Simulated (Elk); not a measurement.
# CsCl: ε₂ on two meshes of k-points

CsCl, cubic, space group Pm3̄m (No. 221), with a = 4.123 Å. Two runs with PBEsol in Elk differ in the mesh of k-points alone. The plot shows ε₂, with Lorentzian lines of 0.20 eV full width.

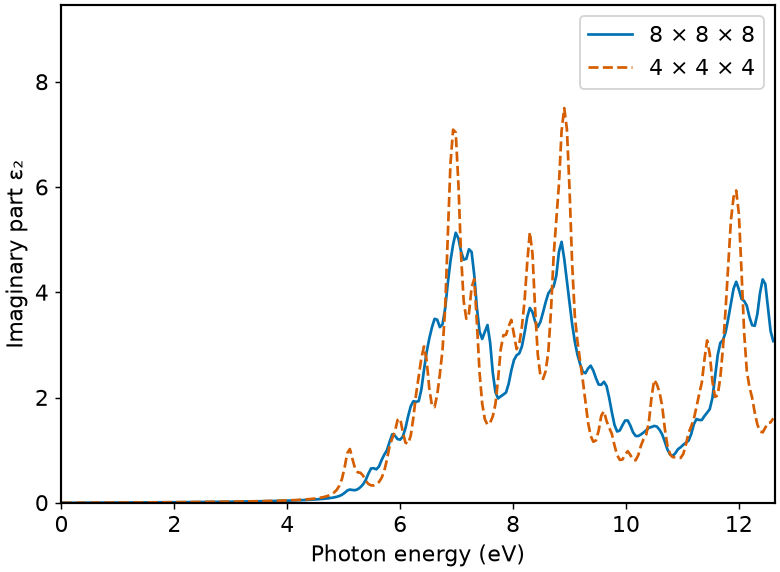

The two curves differ by up to 39 % of the tallest peak. The coarse mesh has peaks at 8.9, 10.5 and 11.4 eV where the fine one gives less than two thirds of the height. With few points each transition shows as a line of its own, so such peaks belong largely to the sampling, not to the crystal. The finer curve still shows ripples too, so it isn't settled either. The dielectric constant ε∞ is less sensitive: 3.12 on the coarse mesh and 3.11 on the fine one.

Unless a measurement is named, the values are calculated.

Measured cost of this study's runs, whether or not they are used above (Elk, PBEsol, LAPW, CsCl, 2 atoms), all on 4 threads of Arm Neoverse N1, shared host:

| run | k-mesh | wall time |
| --- | --- | --- |
| SCF | 8×8×8 | 16 s |
| independent-particle spectrum | 8×8×8 | 1.3 s |
| SCF | 4×4×4 | 7.2 s |
| independent-particle spectrum | 4×4×4 | 0.55 s |

Each time is that of one step. Some steps read the files of earlier runs, which need not all be listed here.
